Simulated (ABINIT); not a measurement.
# Lattice vibrations of W along high-symmetry lines

Tungsten (W, space group Im3̄m, No. 229), a = 3.184 Å. The phonons were computed with PBE in ABINIT from force constants that density-functional perturbation theory gave on 6 × 6 × 6 wavevectors (a plane-wave cutoff of 844 eV and 12 × 12 × 12 k-points), at the computed lattice constants. The density of states is smoothed a little.

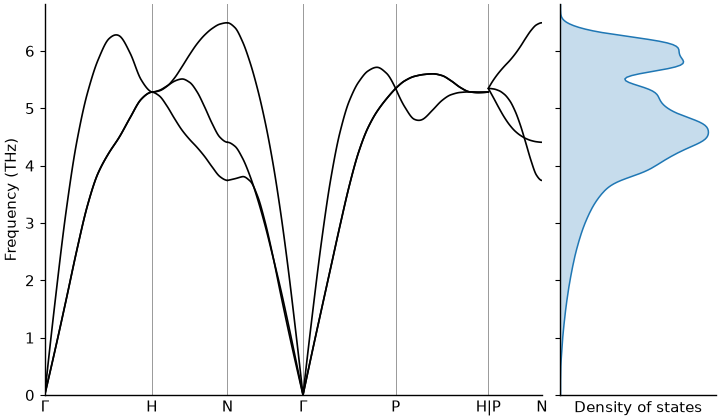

One atom in the primitive cell leaves just the three acoustic branches. The top of the dispersion is 6.49 THz, reached at N. Half of the modes lie below 4.74 THz. Along Γ–H, for example, the two lowest branches coincide: they are the transverse acoustic pair, which reaches 5.28 THz at H. The slopes of the acoustic branches next to Γ give speeds of sound towards H of 2.6 km/s for the two transverse waves and 5.3 km/s for the longitudinal one.

Measured cost of this study's runs, whether or not they are used above (ABINIT, PBE, W, 1 atom, k-mesh 12×12×12, cutoff 31 Ha), on shared hosts:

| run | q-mesh | hardware | wall time |
| --- | --- | --- | --- |
| single point | – | 16 MPI ranks of Arm Neoverse V2 | 3.5 s |
| phonons by linear response | 6×6×6 | 16 MPI ranks of Arm Neoverse V2 | 18 min |
| phonon dispersion | 6×6×6 | 1 thread of Arm Neoverse V2 | 0.55 s |

Each time is that of one step. Some steps read the files of earlier runs, which need not all be listed here.
